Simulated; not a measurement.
# Si₂N (quartet): PBE, BLYP, r2SCAN, PBE0, B3LYP over vertical spin and charge gaps and displaced geometries, cc-pVDZ, part 2 of 3

Gaussian basis; cc-pVDZ, all electrons in the functionals. Earlier steps stand in the parts before.

## (17) r2SCAN, displaced geometry v2

in.yaml

```yaml
crystal:
  periodic: [false, false, false]
  atoms:
    - {symbol: Si, position_ang: [0.084376, 0.005225, 1.634798]}
    - {symbol: N, position_ang: [-0.080498, 0.013599, -0.014709]}
    - {symbol: Si, position_ang: [-0.003878, -0.018825, -1.620089]}
basis:
  gaussian: {orbitals: cc-pVDZ}
magnetization: {spin_polarized: true, initial_magnetization: 3}
hamiltonian: {xc: {name: r2SCAN}}
output: {forces: true}
```

Command:

```bash
$ dft run in.yaml --threads 1 --pin off --events-out ev --progress --plain --max-ram 2393MiB
```

Log:

```text
Functional definition: r2SCAN
  name "r2SCAN"
  cite "Furness, Kaplan, Ning, Perdew & Sun, J. Phys. Chem. Lett. 11, 8208 (2020) doi:10.1021/acs.jpclett.0c02405"
  cite "Furness, Kaplan, Ning, Perdew & Sun, J. Phys. Chem. Lett. 11, 9248 (2020) doi:10.1021/acs.jpclett.0c03077"
  parent r2scan
  parameter k0 = 0.174
  parameter k1 = 0.065
  parameter a1 = 4.9479
  exchange = r2scan_x(k0 = k0, k1 = k1, a1 = a1)
  correlation = r2scan_c
506 factors; integrals over basis functions are off by at most 6.7e-4 eV
mean field evaluation 1: about -17228.1711 eV, gradient 4.7e1 eV
mean field evaluation 2: about -17144.8876 eV, gradient 1.1e2 eV
mean field evaluation 4: about -17218.7633 eV, gradient 3.9e1 eV
mean field evaluation 8: about -17238.4034 eV, gradient 6.1e-1 eV
mean field evaluation 16: about -17238.4591 eV, gradient 5.7e-3 eV
mean field evaluation 32: about -17238.4024 eV, gradient 2.2e-2 eV
mean field -17238.45910007 eV, -633.5016872803 hartree, gradient 1.4e-5 eV, S^2 3.788269; 4 other end points of the search recorded, 0 dependent functions left out
the calculation of the forces begins
reference -17238.45910998 eV, -633.5016876444 hartree; 19, 16 occupied and 31, 34 virtual orbitals, 506 factors
Total energy: -17238.45910998 eV, -633.5016876444 hartree
Atom 0 at     0.084376     0.005225     1.634798 Å, force    -0.064841     0.022253     0.927403 eV/Å
Atom 1 at    -0.080498     0.013599    -0.014709 Å, force     0.171190    -0.026460     0.235868 eV/Å
Atom 2 at    -0.003878    -0.018825    -1.620089 Å, force    -0.106349     0.004207    -1.163271 eV/Å
Dipole moment:     0.066551    -0.010237     0.095761 e Å
```

Run time: 9.5 s. Hardware: 1 thread of Intel Xeon 6975P-C, shared host.

From the report: ⟨S²⟩ of the determinant 3.788 (pure quartet: 3.75).

From charge 0, quartet: +0.009 eV.

## (18) PBE0, charge 0, quartet

in.yaml

```yaml
crystal:
  periodic: [false, false, false]
  atoms:
    - {symbol: Si, position_ang: [0.000000, 0.000000, 1.639800]}
    - {symbol: N, position_ang: [0.000000, 0.000000, -0.021300]}
    - {symbol: Si, position_ang: [0.000000, 0.000000, -1.618500]}
basis:
  gaussian: {orbitals: cc-pVDZ}
magnetization: {spin_polarized: true, initial_magnetization: 3}
hamiltonian: {xc: {name: PBE0}}
output: {orbitals: {seedname: orbitals}}
```

The command is unchanged.

Log, shortened:

```text
Functional definition: PBE0
  name "PBE0"
  cite "Adamo & Barone, J. Chem. Phys. 110, 6158 (1999) doi:10.1063/1.478522"
  cite "Perdew, Burke & Ernzerhof, Phys. Rev. Lett. 77, 3865 (1996) doi:10.1103/PhysRevLett.77.3865"
  parent pbe
[...]
506 factors; integrals over basis functions are off by at most 6.9e-4 eV
[...]
mean field -17232.11503633 eV, -633.2685472382 hartree, gradient 1.7e-5 eV, S^2 3.784229; 2 other end points of the search recorded, 0 dependent functions left out
reference -17232.11505933 eV, -633.2685480831 hartree; 19, 16 occupied and 31, 34 virtual orbitals, 506 factors
Total energy: -17232.11505933 eV, -633.2685480831 hartree
```

It took 2.3 s on 1 thread of Intel Xeon 6975P-C, shared host.

From the report: ⟨S²⟩ of the determinant 3.784 (pure quartet: 3.75).

Orbitals, density, ELF and potential are computed afterwards from the orbital file.

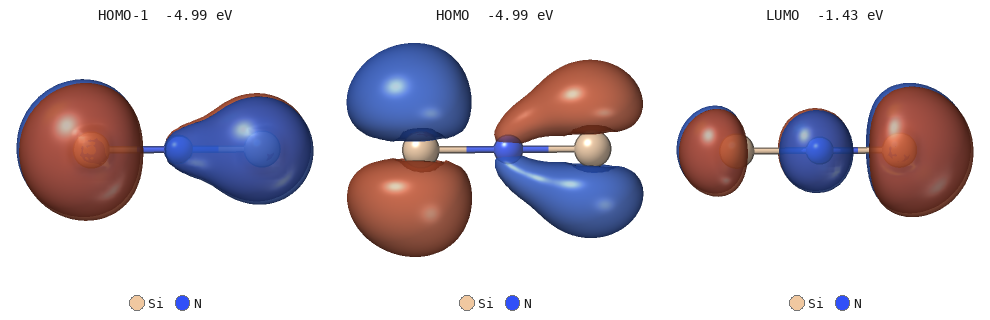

Frontier orbitals at PBE0/cc-pVDZ (alpha spin); each surface holds 70 % of the orbital's density, blue and red mark the sign.

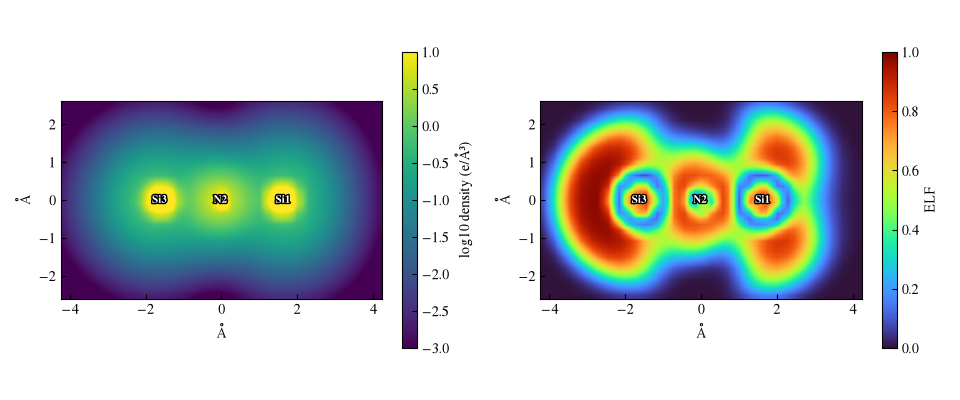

Density (left) and ELF (right) in a plane through or near 3 of the atoms.

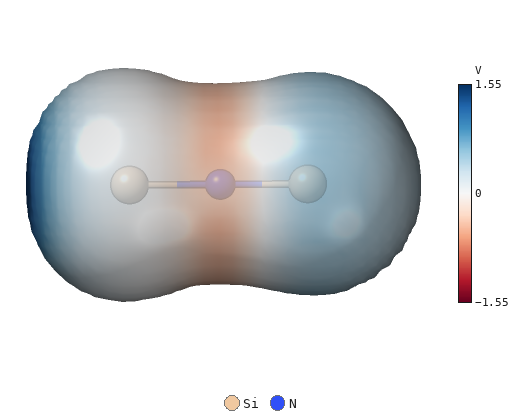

The potential that a unit positive charge feels on the 0.002 e/bohr³ surface, from -0.52 V near N2 to 1.55 V near Si1.

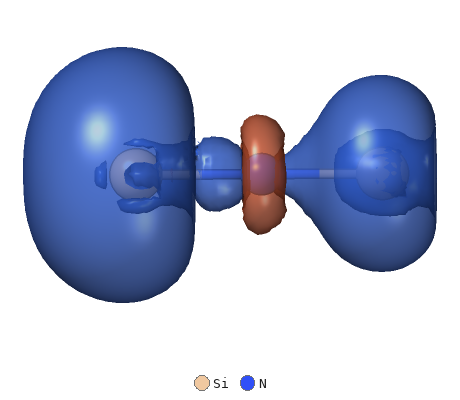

Spin density at ±0.04 e/Å³ (alpha excess blue, beta excess red).

## (19) PBE0, charge 0, doublet

in.yaml: that of step 18 with these lines changed.

```diff
@@ -8,3 +8,3 @@
   gaussian: {orbitals: cc-pVDZ}
-magnetization: {spin_polarized: true, initial_magnetization: 3}
+magnetization: {spin_polarized: true, initial_magnetization: 1}
 hamiltonian: {xc: {name: PBE0}}
```

Same command.

Log, shortened:

```text
Functional definition: PBE0
  name "PBE0"
  cite "Adamo & Barone, J. Chem. Phys. 110, 6158 (1999) doi:10.1063/1.478522"
  cite "Perdew, Burke & Ernzerhof, Phys. Rev. Lett. 77, 3865 (1996) doi:10.1103/PhysRevLett.77.3865"
  parent pbe
[...]
506 factors; integrals over basis functions are off by at most 6.9e-4 eV
[...]
mean field -17235.01242691 eV, -633.3750243779 hartree, gradient 2.6e-5 eV, S^2 0.773157; 1 other end points of the search recorded, 0 dependent functions left out
reference -17235.01244859 eV, -633.3750251748 hartree; 18, 17 occupied and 32, 33 virtual orbitals, 506 factors
Total energy: -17235.01244859 eV, -633.3750251748 hartree
```

Run time: 1.5 s. Hardware: 1 thread of Intel Xeon 6975P-C, shared host.

From the report: ⟨S²⟩ of the determinant 0.773 (pure doublet: 0.75).

From charge 0, quartet: -2.897 eV.

The fields below are evaluated on a grid from the run's orbitals.

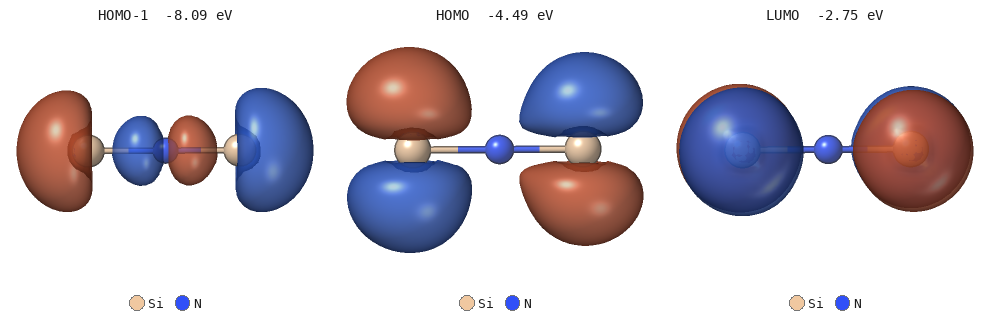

PBE0/cc-pVDZ orbitals (alpha spin) near the gap, drawn at the value that encloses 70 % of each; the two colours are the two signs.

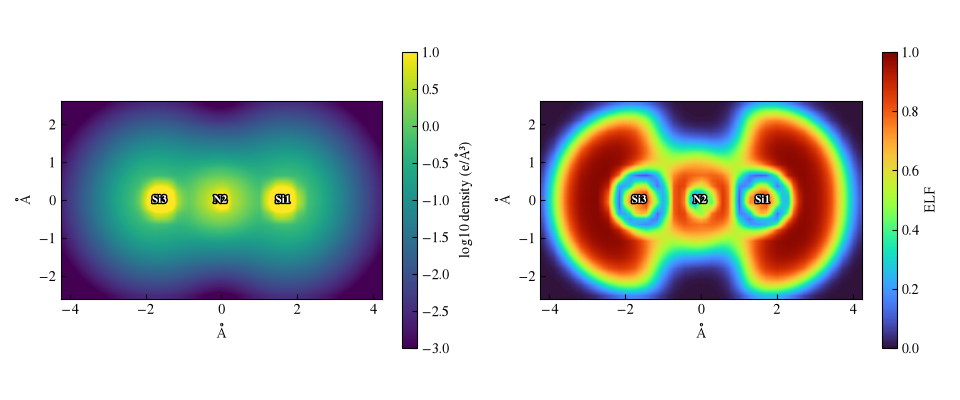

Density (left) and ELF (right) in a plane through or near 3 of the atoms.

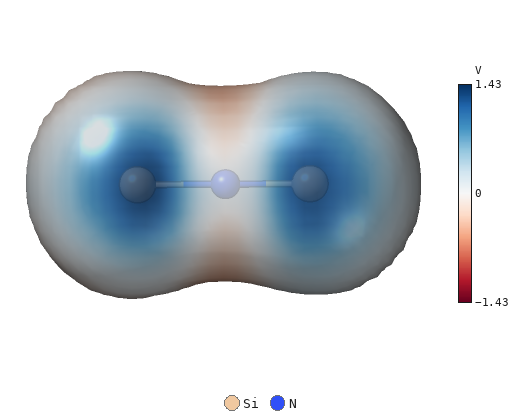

Electrostatic potential on the surface of density 0.002 e/bohr³; red is low, blue high. It runs from -0.44 V near N2 to 1.43 V near Si1.

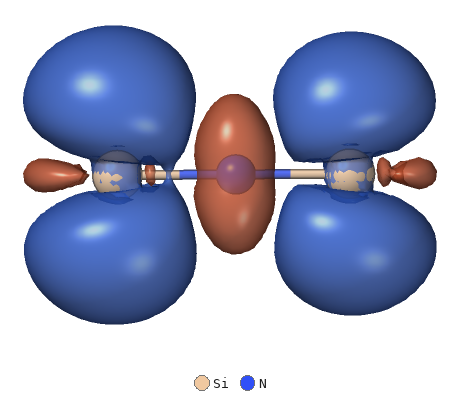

Spin density at ±0.01 e/Å³ (alpha excess blue, beta excess red).

## (20) PBE0, charge 0, sextet

in.yaml: that of step 19 with these lines changed.

```diff
@@ -8,4 +8,4 @@
   gaussian: {orbitals: cc-pVDZ}
-magnetization: {spin_polarized: true, initial_magnetization: 1}
+magnetization: {spin_polarized: true, initial_magnetization: 5}
 hamiltonian: {xc: {name: PBE0}}
-output: {orbitals: {seedname: orbitals}}
+output: {forces: true, orbitals: {seedname: orbitals}}
```

The command is unchanged.

Log:

```text
Functional definition: PBE0
  name "PBE0"
  cite "Adamo & Barone, J. Chem. Phys. 110, 6158 (1999) doi:10.1063/1.478522"
  cite "Perdew, Burke & Ernzerhof, Phys. Rev. Lett. 77, 3865 (1996) doi:10.1103/PhysRevLett.77.3865"
  parent pbe
  parameter a = 0.25
  parameter kappa = 0.804
  parameter beta = 0.06672455060314922
  exchange = (1 - a)*pbe_x(kappa = kappa, mu = beta*pi^2/3) + a*exact_x
  correlation = pbe_c(beta = beta)
506 factors; integrals over basis functions are off by at most 6.9e-4 eV
mean field evaluation 1: about -17218.6481 eV, gradient 4.3e1 eV
mean field evaluation 2: about -17174.2877 eV, gradient 8.9e1 eV
mean field evaluation 4: about -17227.3511 eV, gradient 1.4e0 eV
mean field evaluation 8: about -17227.4513 eV, gradient 7.5e-2 eV
mean field evaluation 16: about -17227.4515 eV, gradient 4.7e-5 eV
mean field evaluation 32: about -17227.3310 eV, gradient 3.1e0 eV
mean field -17227.45146843 eV, -633.0971642786 hartree, gradient 1.5e-5 eV, S^2 8.797531; 5 other end points of the search recorded, 0 dependent functions left out
the calculation of the forces begins
reference -17227.45149128 eV, -633.0971651183 hartree; 20, 15 occupied and 30, 35 virtual orbitals, 506 factors
Total energy: -17227.45149128 eV, -633.0971651183 hartree
Atom 0 at     0.000000     0.000000     1.639800 Å, force    -0.000000    -0.000000    -0.223565 eV/Å
Atom 1 at     0.000000     0.000000    -0.021300 Å, force     0.000000     0.000000     1.960014 eV/Å
Atom 2 at     0.000000     0.000000    -1.618500 Å, force    -0.000000    -0.000000    -1.736449 eV/Å
Dipole moment:    -0.000000    -0.000000    -0.030804 e Å
```

Wall time 2.8 s (1 thread of Intel Xeon 6975P-C, shared host).

From the report: ⟨S²⟩ of the determinant 8.798 (pure sextet: 8.75).

From charge 0, quartet: +4.664 eV.

## (21) PBE0, charge 1, triplet

in.yaml: that of step 20 with these lines changed.

```diff
@@ -8,4 +8,5 @@
   gaussian: {orbitals: cc-pVDZ}
-magnetization: {spin_polarized: true, initial_magnetization: 5}
+total_charge: 1
+magnetization: {spin_polarized: true, initial_magnetization: 2}
 hamiltonian: {xc: {name: PBE0}}
-output: {forces: true, orbitals: {seedname: orbitals}}
+output: {orbitals: {seedname: orbitals}}
```

Same command.

Log, shortened:

```text
Functional definition: PBE0
  name "PBE0"
  cite "Adamo & Barone, J. Chem. Phys. 110, 6158 (1999) doi:10.1063/1.478522"
  cite "Perdew, Burke & Ernzerhof, Phys. Rev. Lett. 77, 3865 (1996) doi:10.1103/PhysRevLett.77.3865"
  parent pbe
[...]
506 factors; integrals over basis functions are off by at most 6.9e-4 eV
[...]
mean field -17225.18417709 eV, -633.0138428588 hartree, gradient 3.9e-6 eV, S^2 2.019765; 5 other end points of the search recorded, 0 dependent functions left out
reference -17225.18419969 eV, -633.0138436895 hartree; 18, 16 occupied and 32, 34 virtual orbitals, 506 factors
Total energy: -17225.18419969 eV, -633.0138436895 hartree
```

Run time: 2.6 s. Hardware: 1 thread of Intel Xeon 6975P-C, shared host.

From the report: ⟨S²⟩ of the determinant 2.020 (pure triplet: 2.00).

From charge 0, quartet: +6.931 eV.

## (22) PBE0, charge 1, quintet

in.yaml: that of step 21 with these lines changed.

```diff
@@ -9,3 +9,3 @@
 total_charge: 1
-magnetization: {spin_polarized: true, initial_magnetization: 2}
+magnetization: {spin_polarized: true, initial_magnetization: 4}
 hamiltonian: {xc: {name: PBE0}}
```

The command is unchanged.

Log, shortened:

```text
Functional definition: PBE0
  name "PBE0"
  cite "Adamo & Barone, J. Chem. Phys. 110, 6158 (1999) doi:10.1063/1.478522"
  cite "Perdew, Burke & Ernzerhof, Phys. Rev. Lett. 77, 3865 (1996) doi:10.1103/PhysRevLett.77.3865"
  parent pbe
[...]
506 factors; integrals over basis functions are off by at most 6.9e-4 eV
[...]
mean field -17221.76840171 eV, -632.8883154291 hartree, gradient 3.9e-5 eV, S^2 6.091042; 2 other end points of the search recorded, 0 dependent functions left out
reference -17221.76842663 eV, -632.8883163449 hartree; 19, 15 occupied and 31, 35 virtual orbitals, 506 factors
Total energy: -17221.76842663 eV, -632.8883163449 hartree
```

It took 1.1 s on 1 thread of Intel Xeon 6975P-C, shared host.

From the report: ⟨S²⟩ of the determinant 6.091 (pure quintet: 6.00).

From charge 0, quartet: +10.347 eV.

## (23) PBE0, displaced geometry v1

in.yaml

```yaml
crystal:
  periodic: [false, false, false]
  atoms:
    - {symbol: Si, position_ang: [-0.015433, -0.009008, 1.661440]}
    - {symbol: N, position_ang: [-0.016266, -0.025151, -0.010813]}
    - {symbol: Si, position_ang: [0.031698, 0.034159, -1.650627]}
basis:
  gaussian: {orbitals: cc-pVDZ}
magnetization: {spin_polarized: true, initial_magnetization: 3}
hamiltonian: {xc: {name: PBE0}}
output: {forces: true, orbitals: {seedname: orbitals}}
```

The command is unchanged.

Log:

```text
Functional definition: PBE0
  name "PBE0"
  cite "Adamo & Barone, J. Chem. Phys. 110, 6158 (1999) doi:10.1063/1.478522"
  cite "Perdew, Burke & Ernzerhof, Phys. Rev. Lett. 77, 3865 (1996) doi:10.1103/PhysRevLett.77.3865"
  parent pbe
  parameter a = 0.25
  parameter kappa = 0.804
  parameter beta = 0.06672455060314922
  exchange = (1 - a)*pbe_x(kappa = kappa, mu = beta*pi^2/3) + a*exact_x
  correlation = pbe_c(beta = beta)
506 factors; integrals over basis functions are off by at most 6.5e-4 eV
mean field evaluation 1: about -17224.0917 eV, gradient 4.1e1 eV
mean field evaluation 2: about -17174.1817 eV, gradient 9.0e1 eV
mean field evaluation 4: about -17231.8721 eV, gradient 3.6e0 eV
mean field evaluation 8: about -17232.0531 eV, gradient 4.3e-1 eV
mean field evaluation 16: about -17232.1276 eV, gradient 5.8e-2 eV
mean field evaluation 32: about -17232.0728 eV, gradient 3.2e-1 eV
mean field -17232.12999941 eV, -633.2690971210 hartree, gradient 1.7e-5 eV, S^2 3.794697; 4 other end points of the search recorded, 0 dependent functions left out
the calculation of the forces begins
reference -17232.13002258 eV, -633.2690979727 hartree; 19, 16 occupied and 31, 34 virtual orbitals, 506 factors
Total energy: -17232.13002258 eV, -633.2690979727 hartree
Atom 0 at    -0.015433    -0.009008     1.661440 Å, force    -0.026132    -0.037953     0.258838 eV/Å
Atom 1 at    -0.016266    -0.025151    -0.010813 Å, force     0.068275     0.098201    -0.784029 eV/Å
Atom 2 at     0.031698     0.034159    -1.650627 Å, force    -0.042142    -0.060247     0.525191 eV/Å
Dipole moment:     0.012434     0.019719     0.063691 e Å
```

Wall time 2.5 s (1 thread of Intel Xeon 6975P-C, shared host).

From the report: ⟨S²⟩ of the determinant 3.795 (pure quartet: 3.75).

From charge 0, quartet: -0.015 eV.

## (24) PBE0, displaced geometry v2

in.yaml

```yaml
crystal:
  periodic: [false, false, false]
  atoms:
    - {symbol: Si, position_ang: [0.084376, 0.005225, 1.634798]}
    - {symbol: N, position_ang: [-0.080498, 0.013599, -0.014709]}
    - {symbol: Si, position_ang: [-0.003878, -0.018825, -1.620089]}
basis:
  gaussian: {orbitals: cc-pVDZ}
magnetization: {spin_polarized: true, initial_magnetization: 3}
hamiltonian: {xc: {name: PBE0}}
output: {forces: true, orbitals: {seedname: orbitals}}
```

Launched as before.

Log:

```text
Functional definition: PBE0
  name "PBE0"
  cite "Adamo & Barone, J. Chem. Phys. 110, 6158 (1999) doi:10.1063/1.478522"
  cite "Perdew, Burke & Ernzerhof, Phys. Rev. Lett. 77, 3865 (1996) doi:10.1103/PhysRevLett.77.3865"
  parent pbe
  parameter a = 0.25
  parameter kappa = 0.804
  parameter beta = 0.06672455060314922
  exchange = (1 - a)*pbe_x(kappa = kappa, mu = beta*pi^2/3) + a*exact_x
  correlation = pbe_c(beta = beta)
506 factors; integrals over basis functions are off by at most 6.7e-4 eV
mean field evaluation 1: about -17223.9320 eV, gradient 4.2e1 eV
mean field evaluation 2: about -17173.1573 eV, gradient 9.2e1 eV
mean field evaluation 4: about -17227.8465 eV, gradient 2.0e1 eV
mean field evaluation 8: about -17232.0045 eV, gradient 4.7e-1 eV
mean field evaluation 16: about -17232.1035 eV, gradient 9.2e-3 eV
mean field evaluation 32: about -17232.0247 eV, gradient 1.7e-5 eV
mean field -17232.10350304 eV, -633.2681233974 hartree, gradient 8.7e-6 eV, S^2 3.786224; 2 other end points of the search recorded, 0 dependent functions left out
the calculation of the forces begins
reference -17232.10352591 eV, -633.2681242377 hartree; 19, 16 occupied and 31, 34 virtual orbitals, 506 factors
Total energy: -17232.10352591 eV, -633.2681242377 hartree
Atom 0 at     0.084376     0.005225     1.634798 Å, force    -0.048447     0.019736     0.951407 eV/Å
Atom 1 at    -0.080498     0.013599    -0.014709 Å, force     0.160199    -0.029853    -0.202604 eV/Å
Atom 2 at    -0.003878    -0.018825    -1.620089 Å, force    -0.111751     0.010117    -0.748803 eV/Å
Dipole moment:     0.064997    -0.010486     0.053004 e Å
```

Wall time 2.5 s (1 thread of Intel Xeon 6975P-C, shared host).

From the report: ⟨S²⟩ of the determinant 3.786 (pure quartet: 3.75).

From charge 0, quartet: +0.012 eV.

## (25) B3LYP, charge 0, quartet

in.yaml

```yaml
crystal:
  periodic: [false, false, false]
  atoms:
    - {symbol: Si, position_ang: [0.000000, 0.000000, 1.639800]}
    - {symbol: N, position_ang: [0.000000, 0.000000, -0.021300]}
    - {symbol: Si, position_ang: [0.000000, 0.000000, -1.618500]}
basis:
  gaussian: {orbitals: cc-pVDZ}
magnetization: {spin_polarized: true, initial_magnetization: 3}
hamiltonian: {xc: {name: B3LYP}}
```

Same command.

Log, shortened:

```text
Functional definition: B3LYP
  name "B3LYP"
  cite "Stephens, Devlin, Chabalowski & Frisch, J. Phys. Chem. 98, 11623 (1994) doi:10.1021/j100096a001"
  cite "Becke, Phys. Rev. A 38, 3098 (1988) doi:10.1103/PhysRevA.38.3098"
  cite "Lee, Yang & Parr, Phys. Rev. B 37, 785 (1988) doi:10.1103/PhysRevB.37.785"
  cite "Vosko, Wilk & Nusair, Can. J. Phys. 58, 1200 (1980) doi:10.1139/p80-159"
[...]
506 factors; integrals over basis functions are off by at most 6.9e-4 eV
[...]
mean field -17241.36539547 eV, -633.6084916665 hartree, gradient 1.8e-5 eV, S^2 3.777800; 3 other end points of the search recorded, 0 dependent functions left out
reference -17241.36559232 eV, -633.6084989004 hartree; 19, 16 occupied and 31, 34 virtual orbitals, 506 factors
Total energy: -17241.36559232 eV, -633.6084989004 hartree
```

It took 1.9 s on 1 thread of Intel Xeon 6975P-C, shared host.

From the report: ⟨S²⟩ of the determinant 3.778 (pure quartet: 3.75).

## (26) B3LYP, charge 0, doublet

in.yaml: that of step 25 with these lines changed.

```diff
@@ -8,3 +8,3 @@
   gaussian: {orbitals: cc-pVDZ}
-magnetization: {spin_polarized: true, initial_magnetization: 3}
+magnetization: {spin_polarized: true, initial_magnetization: 1}
 hamiltonian: {xc: {name: B3LYP}}
```

The command is unchanged.

Log, shortened:

```text
Functional definition: B3LYP
  name "B3LYP"
  cite "Stephens, Devlin, Chabalowski & Frisch, J. Phys. Chem. 98, 11623 (1994) doi:10.1021/j100096a001"
  cite "Becke, Phys. Rev. A 38, 3098 (1988) doi:10.1103/PhysRevA.38.3098"
  cite "Lee, Yang & Parr, Phys. Rev. B 37, 785 (1988) doi:10.1103/PhysRevB.37.785"
  cite "Vosko, Wilk & Nusair, Can. J. Phys. 58, 1200 (1980) doi:10.1139/p80-159"
[...]
506 factors; integrals over basis functions are off by at most 6.9e-4 eV
[...]
mean field -17244.47701907 eV, -633.7228417244 hartree, gradient 2.4e-5 eV, S^2 0.765255; 1 other end points of the search recorded, 0 dependent functions left out
reference -17244.47721515 eV, -633.7228489303 hartree; 18, 17 occupied and 32, 33 virtual orbitals, 506 factors
Total energy: -17244.47721515 eV, -633.7228489303 hartree
```

Run time: 1.4 s. Hardware: 1 thread of Intel Xeon 6975P-C, shared host.

From the report: ⟨S²⟩ of the determinant 0.765 (pure doublet: 0.75).

From charge 0, quartet: -3.112 eV.

## (27) B3LYP, charge 0, sextet

in.yaml: that of step 26 with these lines changed.

```diff
@@ -8,3 +8,3 @@
   gaussian: {orbitals: cc-pVDZ}
-magnetization: {spin_polarized: true, initial_magnetization: 1}
+magnetization: {spin_polarized: true, initial_magnetization: 5}
 hamiltonian: {xc: {name: B3LYP}}
```

Launched as before.

Log, shortened:

```text
Functional definition: B3LYP
  name "B3LYP"
  cite "Stephens, Devlin, Chabalowski & Frisch, J. Phys. Chem. 98, 11623 (1994) doi:10.1021/j100096a001"
  cite "Becke, Phys. Rev. A 38, 3098 (1988) doi:10.1103/PhysRevA.38.3098"
  cite "Lee, Yang & Parr, Phys. Rev. B 37, 785 (1988) doi:10.1103/PhysRevB.37.785"
  cite "Vosko, Wilk & Nusair, Can. J. Phys. 58, 1200 (1980) doi:10.1139/p80-159"
[...]
506 factors; integrals over basis functions are off by at most 6.9e-4 eV
[...]
mean field -17236.47126111 eV, -633.4286355460 hartree, gradient 5.4e-6 eV, S^2 8.756040; 12 other end points of the search recorded, 0 dependent functions left out
reference -17236.47144872 eV, -633.4286424405 hartree; 20, 15 occupied and 30, 35 virtual orbitals, 506 factors
Total energy: -17236.47144872 eV, -633.4286424405 hartree
```

It took 6 s on 1 thread of Intel Xeon 6975P-C, shared host.

From the report: ⟨S²⟩ of the determinant 8.756 (pure sextet: 8.75).

From charge 0, quartet: +4.894 eV.

## (28) B3LYP, charge 1, triplet

in.yaml: that of step 27 with these lines changed.

```diff
@@ -8,3 +8,4 @@
   gaussian: {orbitals: cc-pVDZ}
-magnetization: {spin_polarized: true, initial_magnetization: 5}
+total_charge: 1
+magnetization: {spin_polarized: true, initial_magnetization: 2}
 hamiltonian: {xc: {name: B3LYP}}
```

The command is unchanged.

Log, shortened:

```text
Functional definition: B3LYP
  name "B3LYP"
  cite "Stephens, Devlin, Chabalowski & Frisch, J. Phys. Chem. 98, 11623 (1994) doi:10.1021/j100096a001"
  cite "Becke, Phys. Rev. A 38, 3098 (1988) doi:10.1103/PhysRevA.38.3098"
  cite "Lee, Yang & Parr, Phys. Rev. B 37, 785 (1988) doi:10.1103/PhysRevB.37.785"
  cite "Vosko, Wilk & Nusair, Can. J. Phys. 58, 1200 (1980) doi:10.1139/p80-159"
[...]
506 factors; integrals over basis functions are off by at most 6.9e-4 eV
[...]
mean field -17234.64642817 eV, -633.3615741723 hartree, gradient 1.8e-5 eV, S^2 2.016406; 5 other end points of the search recorded, 0 dependent functions left out
reference -17234.64662079 eV, -633.3615812508 hartree; 18, 16 occupied and 32, 34 virtual orbitals, 506 factors
Total energy: -17234.64662079 eV, -633.3615812508 hartree
```

Wall time 2.2 s (1 thread of Intel Xeon 6975P-C, shared host).

From the report: ⟨S²⟩ of the determinant 2.016 (pure triplet: 2.00).

From charge 0, quartet: +6.719 eV.

(Continued in part 3 of 3.)
